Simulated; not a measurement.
# CH₆NO₂Ta: single points with varied inputs

Aim: run CH₆NO₂Ta under a spread of inputs, and see what each costs and gives.

Computed with an electronic-structure code, Gaussian basis. Level: the settings change from run to run.

### 1 The geometry

The structure was relaxed beforehand with PBE0-D4 in a triple-zeta def2 set. Ta takes a core potential in def2 sets; no spin-orbit term is included.

SMILES `[CH3][Ta](=[NH])([OH])[OH]`, 11 atoms, charge 0, spin multiplicity 1.

Atoms are counted from 1 here; the program's logs count them from 0.

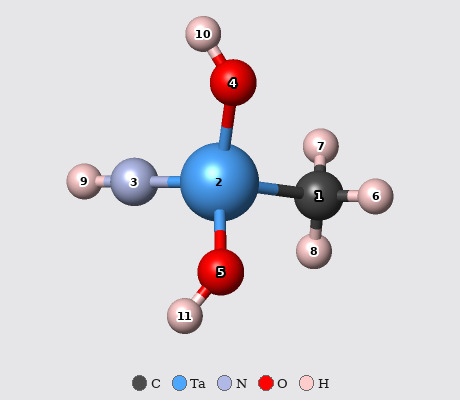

The geometry (carbon dark grey, tantalum blue, nitrogen light blue, oxygen red, hydrogen pink); atoms are numbered from 1 in the order of the file.

### 2 RPBE/def2-SVPD

Options: charge +1, multiplicity 2, D4 dispersion.

File in.yaml:

```yaml
crystal:
  periodic: [false, false, false]
  atoms:
    - {symbol: C, position_ang: [-1.562419, 0.443565, -0.367194]}
    - {symbol: Ta, position_ang: [0.508963, -0.112941, -0.058600]}
    - {symbol: N, position_ang: [0.601147, -0.483651, 1.667337]}
    - {symbol: O, position_ang: [1.580413, 1.395958, -0.527556]}
    - {symbol: O, position_ang: [0.854533, -1.646320, -1.142111]}
    - {symbol: H, position_ang: [-1.735450, 0.698209, -1.419489]}
    - {symbol: H, position_ang: [-1.833503, 1.308255, 0.245325]}
    - {symbol: H, position_ang: [-2.234801, -0.375457, -0.096143]}
    - {symbol: H, position_ang: [0.699362, -0.704178, 2.643063]}
    - {symbol: H, position_ang: [2.133955, 1.974456, -0.004651]}
    - {symbol: H, position_ang: [1.053200, -2.554896, -0.919581]}
basis:
  gaussian: {orbitals: def2-SVPD}
total_charge: 1
magnetization: {spin_polarized: true, initial_magnetization: 1}
hamiltonian: {xc: {name: RPBE}, dispersion: d4}
output: {forces: true}
```

Launch:

```
dft run in.yaml --threads 4 --pin off --events-out ev --progress --plain --max-ram 10444MiB
```

The log of the run:

```text
Functional definition: RPBE
  name "RPBE"
  cite "Hammer, Hansen & Nørskov, Phys. Rev. B 59, 7413 (1999) doi:10.1103/PhysRevB.59.7413"
  cite "Perdew, Burke & Ernzerhof, Phys. Rev. Lett. 77, 3865 (1996) doi:10.1103/PhysRevLett.77.3865"
  parameter kappa = 0.804
  parameter beta = 0.06672455060314922
  exchange = rpbe_x(kappa = kappa, mu = beta*pi^2/3)
  correlation = pbe_c(beta = beta)
1414 factors; their error is unknown
mean field evaluation 1: about -8228.3230 eV, gradient 9.5e1 eV
mean field evaluation 2: about -7973.7829 eV, gradient 2.3e2 eV
mean field evaluation 4: about -8252.0878 eV, gradient 4.5e1 eV
mean field evaluation 8: about -8262.1991 eV, gradient 8.3e0 eV
mean field evaluation 16: about -8262.6702 eV, gradient 5.3e-2 eV
mean field evaluation 32: about -8262.6047 eV, gradient 3.7e-5 eV
mean field evaluation 64: about -8262.4803 eV, gradient 3.0e0 eV
mean field -8262.60469568 eV, -303.6451219716 hartree, gradient 8.2e-6 eV, S^2 0.758620; 6 other end points of the search recorded, 0 dependent functions left out
the calculation of the forces begins
reference -8262.60475673 eV, -303.6451242151 hartree; 24, 23 occupied and 145, 146 virtual orbitals, 1414 factors
Total energy: -8263.19883527 eV, -303.6669561989 hartree
Atom 0 at    -1.562419     0.443565    -0.367194 Å, force    -0.562011     0.324454    -0.943155 eV/Å
Atom 1 at     0.508963    -0.112941    -0.058600 Å, force    -0.724564     0.700372    -2.610490 eV/Å
Atom 2 at     0.601147    -0.483651     1.667337 Å, force     0.604573    -0.567430     2.094929 eV/Å
Atom 3 at     1.580413     1.395958    -0.527556 Å, force    -0.747135    -0.897207    -0.318508 eV/Å
Atom 4 at     0.854533    -1.646320    -1.142111 Å, force    -0.251611     1.179393     0.100726 eV/Å
Atom 5 at    -1.735450     0.698209    -1.419489 Å, force     0.027245     0.090134    -0.476873 eV/Å
Atom 6 at    -1.833503     1.308255     0.245325 Å, force     0.444981     0.642142     0.536081 eV/Å
Atom 7 at    -2.234801    -0.375457    -0.096143 Å, force     0.072619    -0.918411     0.219351 eV/Å
Atom 8 at     0.699362    -0.704178     2.643063 Å, force     0.086595    -0.206686     0.920742 eV/Å
Atom 9 at     2.133955     1.974456    -0.004651 Å, force     0.718838     0.640405     0.402968 eV/Å
Atom 10 at     1.053200    -2.554896    -0.919581 Å, force     0.330469    -0.987168     0.074229 eV/Å
Dipole moment:    -0.235708    -0.047804     0.514969 e Å
```

It took 3.4 s on 4 threads of AMD EPYC 9R45, shared host; peak memory 0.52 GiB.

Largest force 2.798 eV/Å, ⟨S²⟩ 0.759.

### 3 B97M-V/def2-TZVP

Options: charge +1, multiplicity 2, restricted open-shell orbitals, atoms shaken by 0.08 Å, the search for lower states set to full.

File in.yaml:

```yaml
crystal:
  periodic: [false, false, false]
  atoms:
    - {symbol: C, position_ang: [-1.501706, 0.469992, -0.328298]}
    - {symbol: Ta, position_ang: [0.391787, -0.181082, -0.103959]}
    - {symbol: N, position_ang: [0.637066, -0.455391, 1.678869]}
    - {symbol: O, position_ang: [1.620000, 1.325441, -0.514226]}
    - {symbol: O, position_ang: [1.010229, -1.708344, -1.087020]}
    - {symbol: H, position_ang: [-1.771438, 0.556332, -1.412608]}
    - {symbol: H, position_ang: [-1.751614, 1.240681, 0.323508]}
    - {symbol: H, position_ang: [-2.274046, -0.383472, -0.133779]}
    - {symbol: H, position_ang: [0.738760, -0.741743, 2.685482]}
    - {symbol: H, position_ang: [2.095087, 1.922598, -0.065740]}
    - {symbol: H, position_ang: [1.148221, -2.631317, -0.799167]}
basis:
  gaussian: {orbitals: def2-TZVP}
total_charge: 1
magnetization: {spin_polarized: false, initial_magnetization: 1}
hamiltonian: {xc: {name: B97M-V}}
scf: {lower_state_search: full}
output: {forces: true}
```

The command is unchanged.

The log of the run:

```text
Functional definition: B97M-V
  name "B97M-V"
  cite "Mardirossian & Head-Gordon, J. Chem. Phys. 142, 074111 (2015) doi:10.1063/1.4907719"
  cite "Becke, J. Chem. Phys. 107, 8554 (1997) doi:10.1063/1.475007"
  cite "Vydrov & Van Voorhis, J. Chem. Phys. 133, 244103 (2010) doi:10.1063/1.3521275"
  # Of w^i u^j: cxij and so on, Table III.
  parameter cx00 = 1.000
  parameter cx01 = 1.308
  parameter cx02 = 1.901
  parameter cx10 = 0.416
  parameter cx11 = 3.070
  parameter css00 = 1.000
  parameter css02 = -1.855
  parameter css10 = -5.668
  parameter css32 = -20.497
  parameter css42 = -20.364
  parameter cos00 = 1.000
  parameter cos01 = 1.573
  parameter cos03 = -6.298
  parameter cos10 = 2.535
  parameter cos32 = -6.427
  parameter b = 6.0
  parameter c = 0.01
  gx(w, u) = cx00 + cx01*u + cx02*u^2 + (cx10 + cx11*u)*w
  gss(w, u) = css00 + css02*u^2 + css10*w + (css32*w^3 + css42*w^4)*u^2
  gos(w, u) = cos00 + cos01*u + cos03*u^3 + cos10*w + cos32*w^3*u^2
  exchange = spin_sum(e_x_unif_s*gx(b97_w, b97_u_x))
  correlation = spin_sum(e_c_pw_mod_same_spin*gss(b97_w, b97_u_same))
      + integral(e_c_pw_mod_opposite_spin*gos(b97_w_opposite, b97_u_opposite)) + vv10(b, c)
1238 factors; their error is unknown
mean field evaluation 1: about -8234.3409 eV, gradient 1.3e2 eV
mean field evaluation 2: about -7983.9999 eV, gradient 3.2e2 eV
mean field evaluation 4: about -8255.2596 eV, gradient 6.5e1 eV
mean field evaluation 8: about -8265.0211 eV, gradient 1.8e1 eV
mean field evaluation 16: about -8266.2218 eV, gradient 2.9e0 eV
mean field evaluation 32: about -8266.2461 eV, gradient 1.3e-4 eV
mean field evaluation 64: about -8266.1604 eV, gradient 1.8e0 eV
mean field evaluation 96: about -8190.7162 eV, gradient 1.3e2 eV
mean field evaluation 128: about -8074.8145 eV, gradient 1.0e3 eV
mean field evaluation 160: about -8266.1380 eV, gradient 3.5e0 eV
mean field evaluation 192: about -8266.2458 eV, gradient 3.9e-1 eV
mean field evaluation 224: about -8261.4689 eV, gradient 4.3e1 eV
mean field evaluation 256: about -8266.2613 eV, gradient 6.7e-2 eV
mean field -8266.24607941 eV, -303.7789403555 hartree, gradient 2.8e-6 eV, S^2 0.750000; 14 other end points of the search recorded, 0 dependent functions left out
the calculation of the forces begins
reference -8266.24614052 eV, -303.7789426011 hartree; 24, 23 occupied and 176, 177 virtual orbitals, 1238 factors
Total energy: -8266.24614052 eV, -303.7789426011 hartree
Atom 0 at    -1.501706     0.469992    -0.328298 Å, force    -2.954314    -3.278020    -2.519400 eV/Å
Atom 1 at     0.391787    -0.181082    -0.103959 Å, force     4.744053     1.554990    -2.726597 eV/Å
Atom 2 at     0.637066    -0.455391     1.678869 Å, force     0.207427    -1.137391     4.158602 eV/Å
Atom 3 at     1.620000     1.325441    -0.514226 Å, force    -4.876440    -5.691298    -2.155721 eV/Å
Atom 4 at     1.010229    -1.708344    -1.087020 Å, force    -1.027549     0.332703     0.884618 eV/Å
Atom 5 at    -1.771438     0.556332    -1.412608 Å, force     0.195644     0.925934     0.791127 eV/Å
Atom 6 at    -1.751614     1.240681     0.323508 Å, force    -0.375736     1.863512     0.715905 eV/Å
Atom 7 at    -2.274046    -0.383472    -0.133779 Å, force     1.414883     0.858560     0.211297 eV/Å
Atom 8 at     0.738760    -0.741743     2.685482 Å, force    -0.098481     0.516176    -1.501782 eV/Å
Atom 9 at     2.095087     1.922598    -0.065740 Å, force     2.732284     3.349741     2.542869 eV/Å
Atom 10 at     1.148221    -2.631317    -0.799167 Å, force     0.038229     0.705092    -0.400919 eV/Å
Dipole moment:    -0.321070    -0.233056     0.695615 e Å
```

Wall time 28 s (4 threads of AMD EPYC 9R45, shared host); peak memory 0.91 GiB.

Largest force 7.799 eV/Å.

### 4 r2SCAN/def2-SVPD

Set apart from the defaults: charge +1, multiplicity 2.

File in.yaml:

```yaml
crystal:
  periodic: [false, false, false]
  atoms:
    - {symbol: C, position_ang: [-1.562419, 0.443565, -0.367194]}
    - {symbol: Ta, position_ang: [0.508963, -0.112941, -0.058600]}
    - {symbol: N, position_ang: [0.601147, -0.483651, 1.667337]}
    - {symbol: O, position_ang: [1.580413, 1.395958, -0.527556]}
    - {symbol: O, position_ang: [0.854533, -1.646320, -1.142111]}
    - {symbol: H, position_ang: [-1.735450, 0.698209, -1.419489]}
    - {symbol: H, position_ang: [-1.833503, 1.308255, 0.245325]}
    - {symbol: H, position_ang: [-2.234801, -0.375457, -0.096143]}
    - {symbol: H, position_ang: [0.699362, -0.704178, 2.643063]}
    - {symbol: H, position_ang: [2.133955, 1.974456, -0.004651]}
    - {symbol: H, position_ang: [1.053200, -2.554896, -0.919581]}
basis:
  gaussian: {orbitals: def2-SVPD}
total_charge: 1
magnetization: {spin_polarized: true, initial_magnetization: 1}
hamiltonian: {xc: {name: r2SCAN}}
```

The command is unchanged.

The log of the run:

```text
Functional definition: r2SCAN
  name "r2SCAN"
  cite "Furness, Kaplan, Ning, Perdew & Sun, J. Phys. Chem. Lett. 11, 8208 (2020) doi:10.1021/acs.jpclett.0c02405"
  cite "Furness, Kaplan, Ning, Perdew & Sun, J. Phys. Chem. Lett. 11, 9248 (2020) doi:10.1021/acs.jpclett.0c03077"
  parent r2scan
  parameter k0 = 0.174
  parameter k1 = 0.065
  parameter a1 = 4.9479
  exchange = r2scan_x(k0 = k0, k1 = k1, a1 = a1)
  correlation = r2scan_c
1414 factors; their error is unknown
mean field evaluation 1: about -8227.2840 eV, gradient 9.0e1 eV
mean field evaluation 2: about -8010.2419 eV, gradient 2.2e2 eV
mean field evaluation 4: about -8249.5271 eV, gradient 4.0e1 eV
mean field evaluation 8: about -8257.8248 eV, gradient 3.6e0 eV
mean field evaluation 16: about -8258.0257 eV, gradient 1.2e-1 eV
mean field evaluation 32: about -8257.9614 eV, gradient 5.8e-4 eV
mean field evaluation 64: about -8257.6802 eV, gradient 1.8e-1 eV
mean field -8257.96143890 eV, -303.4744854321 hartree, gradient 9.6e-6 eV, S^2 0.770264; 8 other end points of the search recorded, 0 dependent functions left out
reference -8257.96146437 eV, -303.4744863682 hartree; 24, 23 occupied and 145, 146 virtual orbitals, 1414 factors
Total energy: -8257.96146437 eV, -303.4744863682 hartree
```

It took 8.5 s on 4 threads of AMD EPYC 9R45, shared host; peak memory 0.64 GiB.

⟨S²⟩ 0.770.

### 5 B3LYP/def2-mTZVPP

Options: charge -1, multiplicity 2.

in.yaml: that of step 4 with these lines changed.

```diff
@@ -15,5 +15,6 @@
 basis:
-  gaussian: {orbitals: def2-SVPD}
-total_charge: 1
+  gaussian: {orbitals: def2-mTZVPP}
+total_charge: -1
 magnetization: {spin_polarized: true, initial_magnetization: 1}
-hamiltonian: {xc: {name: r2SCAN}}
+hamiltonian: {xc: {name: B3LYP}}
+output: {forces: true}
```

Same command.

The log of the run:

```text
Functional definition: B3LYP
  name "B3LYP"
  cite "Stephens, Devlin, Chabalowski & Frisch, J. Phys. Chem. 98, 11623 (1994) doi:10.1021/j100096a001"
  cite "Becke, Phys. Rev. A 38, 3098 (1988) doi:10.1103/PhysRevA.38.3098"
  cite "Lee, Yang & Parr, Phys. Rev. B 37, 785 (1988) doi:10.1103/PhysRevB.37.785"
  cite "Vosko, Wilk & Nusair, Can. J. Phys. 58, 1200 (1980) doi:10.1139/p80-159"
  parameter a0 = 0.2
  parameter ax = 0.72
  parameter ac = 0.81
  exchange = (1 - a0 - ax)*slater_x + ax*b88_x + a0*exact_x
  correlation = (1 - ac)*vwn_rpa_c + ac*lyp_c
1352 factors; their error is unknown
mean field evaluation 1: about -8260.3452 eV, gradient 6.4e1 eV
mean field evaluation 2: about -8170.6947 eV, gradient 1.5e2 eV
mean field evaluation 4: about -8275.4485 eV, gradient 1.5e1 eV
mean field evaluation 8: about -8276.4036 eV, gradient 1.4e-1 eV
mean field evaluation 16: about -8276.4217 eV, gradient 2.1e-3 eV
mean field evaluation 32: about -8276.4217 eV, gradient 7.3e-5 eV
mean field evaluation 64: about -8275.5289 eV, gradient 5.8e0 eV
mean field -8276.42172877 eV, -304.1528885721 hartree, gradient 3.0e-7 eV, S^2 0.750383; 8 other end points of the search recorded, 0 dependent functions left out
the calculation of the forces begins
reference -8276.42205102 eV, -304.1529004145 hartree; 25, 24 occupied and 132, 133 virtual orbitals, 1352 factors
Total energy: -8276.42205102 eV, -304.1529004145 hartree
Atom 0 at    -1.562419     0.443565    -0.367194 Å, force    -0.486193     0.131187    -0.075139 eV/Å
Atom 1 at     0.508963    -0.112941    -0.058600 Å, force     0.225367    -0.013470    -0.195992 eV/Å
Atom 2 at     0.601147    -0.483651     1.667337 Å, force    -0.023500    -0.216763     1.100965 eV/Å
Atom 3 at     1.580413     1.395958    -0.527556 Å, force    -0.024444     0.345233    -0.771779 eV/Å
Atom 4 at     0.854533    -1.646320    -1.142111 Å, force    -0.104322     0.010583    -0.839784 eV/Å
Atom 5 at    -1.735450     0.698209    -1.419489 Å, force     0.020810     0.029655    -0.171195 eV/Å
Atom 6 at    -1.833503     1.308255     0.245325 Å, force     0.020373     0.119385     0.082181 eV/Å
Atom 7 at    -2.234801    -0.375457    -0.096143 Å, force    -0.041140    -0.137506     0.030286 eV/Å
Atom 8 at     0.699362    -0.704178     2.643063 Å, force     0.035764    -0.009069     0.002719 eV/Å
Atom 9 at     2.133955     1.974456    -0.004651 Å, force     0.292245     0.304404     0.506574 eV/Å
Atom 10 at     1.053200    -2.554896    -0.919581 Å, force     0.085039    -0.563639     0.331163 eV/Å
Dipole moment:     0.113831    -0.068015     0.201900 e Å
```

Run time: 5.5 s. Hardware: 4 threads of AMD EPYC 9R45, shared host; peak memory 0.57 GiB.

Largest force 1.122 eV/Å, ⟨S²⟩ 0.750.

### 6 B97M-V/def2-mTZVPP

Set apart from the defaults: multiplicity 3.

in.yaml: that of step 5 with these lines changed.

```diff
@@ -16,5 +16,3 @@
   gaussian: {orbitals: def2-mTZVPP}
-total_charge: -1
-magnetization: {spin_polarized: true, initial_magnetization: 1}
-hamiltonian: {xc: {name: B3LYP}}
-output: {forces: true}
+magnetization: {spin_polarized: true, initial_magnetization: 2}
+hamiltonian: {xc: {name: B97M-V}}
```

Same command.

The log of the run:

```text
Functional definition: B97M-V
  name "B97M-V"
  cite "Mardirossian & Head-Gordon, J. Chem. Phys. 142, 074111 (2015) doi:10.1063/1.4907719"
  cite "Becke, J. Chem. Phys. 107, 8554 (1997) doi:10.1063/1.475007"
  cite "Vydrov & Van Voorhis, J. Chem. Phys. 133, 244103 (2010) doi:10.1063/1.3521275"
  # Of w^i u^j: cxij and so on, Table III.
  parameter cx00 = 1.000
  parameter cx01 = 1.308
  parameter cx02 = 1.901
  parameter cx10 = 0.416
  parameter cx11 = 3.070
  parameter css00 = 1.000
  parameter css02 = -1.855
  parameter css10 = -5.668
  parameter css32 = -20.497
  parameter css42 = -20.364
  parameter cos00 = 1.000
  parameter cos01 = 1.573
  parameter cos03 = -6.298
  parameter cos10 = 2.535
  parameter cos32 = -6.427
  parameter b = 6.0
  parameter c = 0.01
  gx(w, u) = cx00 + cx01*u + cx02*u^2 + (cx10 + cx11*u)*w
  gss(w, u) = css00 + css02*u^2 + css10*w + (css32*w^3 + css42*w^4)*u^2
  gos(w, u) = cos00 + cos01*u + cos03*u^3 + cos10*w + cos32*w^3*u^2
  exchange = spin_sum(e_x_unif_s*gx(b97_w, b97_u_x))
  correlation = spin_sum(e_c_pw_mod_same_spin*gss(b97_w, b97_u_same))
      + integral(e_c_pw_mod_opposite_spin*gos(b97_w_opposite, b97_u_opposite)) + vv10(b, c)
1325 factors; their error is unknown
mean field evaluation 1: about -8250.8456 eV, gradient 7.3e1 eV
mean field evaluation 2: about -8161.7209 eV, gradient 1.5e2 eV
mean field evaluation 4: about -8263.1045 eV, gradient 3.7e1 eV
mean field evaluation 8: about -8266.0183 eV, gradient 2.5e1 eV
mean field evaluation 16: about -8270.2666 eV, gradient 3.8e-1 eV
mean field evaluation 32: about -8270.2911 eV, gradient 2.2e-5 eV
mean field evaluation 64: about -8268.5831 eV, gradient 8.7e0 eV
mean field evaluation 96: about -8270.1386 eV, gradient 4.8e0 eV
mean field evaluation 128: about -8269.7808 eV, gradient 1.5e0 eV
mean field evaluation 160: about -8263.3136 eV, gradient 3.0e1 eV
mean field evaluation 192: about -8270.1288 eV, gradient 5.0e0 eV
mean field evaluation 224: about -8270.0595 eV, gradient 1.5e0 eV
mean field -8270.29111026 eV, -303.9275924975 hartree, gradient 5.4e-6 eV, S^2 2.006914; 17 other end points of the search recorded, 0 dependent functions left out
reference -8270.29116961 eV, -303.9275946784 hartree; 25, 23 occupied and 132, 134 virtual orbitals, 1325 factors
Total energy: -8270.29116961 eV, -303.9275946784 hartree
```

Run time: 32 s. Hardware: 4 threads of AMD EPYC 9R45, shared host; peak memory 0.79 GiB.

⟨S²⟩ 2.007.

### 7 revPBE0/def2-TZVPD

This run has D3(BJ) dispersion, the search for lower states set to off.

in.yaml: that of step 6 with these lines changed.

```diff
@@ -15,4 +15,5 @@
 basis:
-  gaussian: {orbitals: def2-mTZVPP}
-magnetization: {spin_polarized: true, initial_magnetization: 2}
-hamiltonian: {xc: {name: B97M-V}}
+  gaussian: {orbitals: def2-TZVPD}
+hamiltonian: {xc: {name: revPBE0}, dispersion: d3bj}
+scf: {lower_state_search: off}
+output: {forces: true}
```

The command is unchanged.

The log of the run:

```text
Functional definition: revPBE0
  name "revPBE0"
  cite "Zhang & Yang, Phys. Rev. Lett. 80, 890 (1998) doi:10.1103/PhysRevLett.80.890"
  cite "Adamo & Barone, J. Chem. Phys. 110, 6158 (1999) doi:10.1063/1.478522"
  cite "Perdew, Burke & Ernzerhof, Phys. Rev. Lett. 77, 3865 (1996) doi:10.1103/PhysRevLett.77.3865"
  parameter a = 0.25
  parameter kappa = 1.245
  parameter beta = 0.06672455060314922
  exchange = (1 - a)*pbe_x(kappa = kappa, mu = beta*pi^2/3) + a*exact_x
  correlation = pbe_c(beta = beta)
these checks for a lower state are left out or cut short: stability, starts, cluster_reference, orbital_swaps, neighbouring_geometries, increment
1462 factors; their error is unknown
mean field evaluation 1: about -8252.1705 eV, gradient 1.1e2 eV
mean field evaluation 2: about -8163.3244 eV, gradient 2.3e2 eV
mean field evaluation 4: about -8273.7381 eV, gradient 2.2e1 eV
mean field evaluation 8: about -8274.6936 eV, gradient 1.7e-1 eV
mean field evaluation 16: about -8274.7124 eV, gradient 4.4e-3 eV
mean field -8274.71235005 eV, -304.0900700629 hartree, gradient 6.7e-6 eV, S^2 0.000000; 0 other end points of the search recorded, 0 dependent functions left out
the calculation of the forces begins
reference -8274.71241824 eV, -304.0900725689 hartree; 24, 24 occupied and 227, 227 virtual orbitals, 1462 factors
Total energy: -8275.15338827 eV, -304.1062779184 hartree
Atom 0 at    -1.562419     0.443565    -0.367194 Å, force    -0.039677     0.009835    -0.000949 eV/Å
Atom 1 at     0.508963    -0.112941    -0.058600 Å, force    -0.052403    -0.004586     0.084604 eV/Å
Atom 2 at     0.601147    -0.483651     1.667337 Å, force    -0.007380    -0.009380     0.055659 eV/Å
Atom 3 at     1.580413     1.395958    -0.527556 Å, force     0.079741     0.120739    -0.077455 eV/Å
Atom 4 at     0.854533    -1.646320    -1.142111 Å, force     0.025812    -0.105454    -0.123390 eV/Å
Atom 5 at    -1.735450     0.698209    -1.419489 Å, force    -0.006072     0.005594    -0.020956 eV/Å
Atom 6 at    -1.833503     1.308255     0.245325 Å, force    -0.004984     0.017844     0.008875 eV/Å
Atom 7 at    -2.234801    -0.375457    -0.096143 Å, force    -0.013156    -0.015829     0.002126 eV/Å
Atom 8 at     0.699362    -0.704178     2.643063 Å, force     0.006478    -0.007267     0.028206 eV/Å
Atom 9 at     2.133955     1.974456    -0.004651 Å, force     0.007363     0.000749     0.022942 eV/Å
Atom 10 at     1.053200    -2.554896    -0.919581 Å, force     0.004279    -0.012246     0.020339 eV/Å
Dipole moment:     0.186007    -0.075369     0.153426 e Å
Checks for a lower state left out: stability, starts, cluster_reference, orbital_swaps, neighbouring_geometries, increment
```

Wall time 1.4 s (4 threads of AMD EPYC 9R45, shared host); peak memory 0.76 GiB.

Largest force 0.164 eV/Å, dipole 1.21 D.

### 8 All runs side by side

```
             level  charge  multiplicity  geometry  functions  energy (eV)   time
    RPBE/def2-SVPD       1             2   relaxed        169    -8263.199  3.4 s
  B97M-V/def2-TZVP       1             2    shaken        200    -8266.246   28 s
  r2SCAN/def2-SVPD       1             2   relaxed        169    -8257.961  8.5 s
 B3LYP/def2-mTZVPP      -1             2   relaxed        157    -8276.422  5.5 s
B97M-V/def2-mTZVPP       0             3   relaxed        157    -8270.291   32 s
revPBE0/def2-TZVPD       0             1   relaxed        251    -8275.153  1.4 s
```

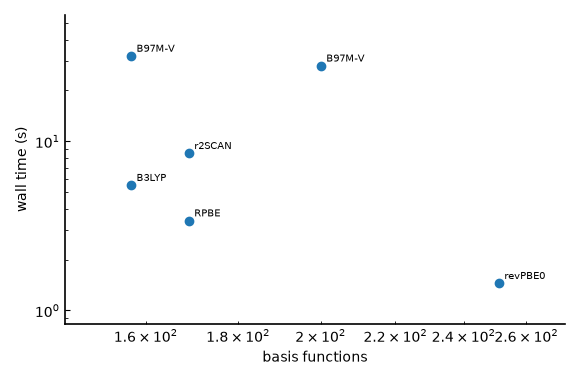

Wall time against the number of basis functions (shared host).

### 9 Outcome

```
quantity                      value
    runs                          6
quickest  revPBE0/def2-TZVPD, 1.4 s
 slowest   B97M-V/def2-mTZVPP, 32 s
```

**Reading.** The runs differ in state or geometry as well as level, so their energies can't be set against each other. Run time spans a factor of 22, from revPBE0/def2-TZVPD to B97M-V/def2-mTZVPP. The jobs differ in tasks and options as well as level. At the PBE0-D4/def2-TZVP geometry and in the same state, the sound runs without point charges leave forces up to 0.16 eV/Å (revPBE0/def2-TZVPD).
